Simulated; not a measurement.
# Formation energy of H_i in BP

An H interstitial, placed behind a P atom, on its antibonding side (H_i) in BP (F4̄3m), in a supercell of 54 atoms, by r²SCAN. Formation energies are given with chemical potentials of the pure elements. The solid line is the lowest formation energy, dotted lines continue each charge state, and the slope is the charge.

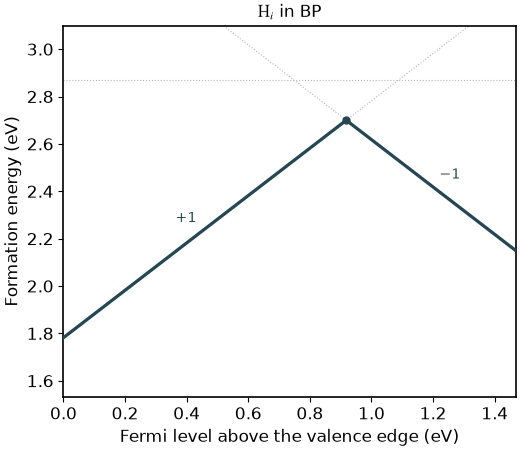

## Read from the plot

1. Which charge state is the lowest with the Fermi level 0.3 eV above the valence edge, and what does the defect cost there?
2. Where is the level ε(+1/−1)?

## Answers

1. +1, at 2.08 eV.
2. 0.92 eV above the valence edge, which is 0.55 eV below the conduction edge.

Charge states from +1 to −1 were run. Only this site was run; in some charge states another one may be lower. Charged states carry corrections for the periodic images and the potential's zero, of up to 0.27 eV. The gap is 1.47 eV in r²SCAN, as a rule still less than the measured one. The chemical potential of H is that of the pure element; where a compound with the host's elements holds it more firmly, the true limit is lower, which raises all these energies alike and leaves the levels alone.

Values given without a source come from calculations.

Wall times in the study that this comes from, which may hold more runs than are used here, all on 4 threads of Arm Neoverse V1, shared host:

| run | level | formula | atoms | charge | k-mesh | cutoff | runs | wall time |
| --- | --- | --- | --- | --- | --- | --- | --- | --- |
| relaxation of atoms | r2SCAN | B27P27H | 55 | -1 | 2×2×2 | 500 eV | 1 | 2.8 min |
| relaxation of atoms | r2SCAN, spin-polarised | B27P27H | 55 | 0 | 2×2×2 | 500 eV | 1 | 6.5 min |
| relaxation of atoms | r2SCAN | B27P27H | 55 | +1 | 2×2×2 | 500 eV | 1 | 5.9 min |
| relaxation of atoms | r2SCAN | BP | 2 | 0 | 6×6×6 | 500 eV | 1 | 1.3 s |
| SCF, from a saved state | r2SCAN | B27P27H | 55 | -1 | 2×2×2 | 500 eV | 1 | 30 s |
| SCF, from a saved state | r2SCAN, spin-polarised | B27P27H | 55 | 0 | 2×2×2 | 500 eV | 2 | 2 to 2.1 min each |
| SCF and fields at the nuclei, from a saved state | r2SCAN, spin-polarised | B27P27H | 55 | 0 | 2×2×2 | 500 eV | 1 | 59 s |
| SCF, from a saved state | r2SCAN | B27P27H | 55 | +1 | 2×2×2 | 500 eV | 1 | 29 s |
| SCF and bands | r2SCAN | BP | 2 | 0 | 6×6×6 | 500 eV | 1 | 2.1 s |
| place-levels (post-processing) | r2SCAN | B27P27H | 55 | 0 | – | – | 1 | 0.36 s |

Each time is that of one step. Some steps read the files of earlier runs, which need not all be listed here.
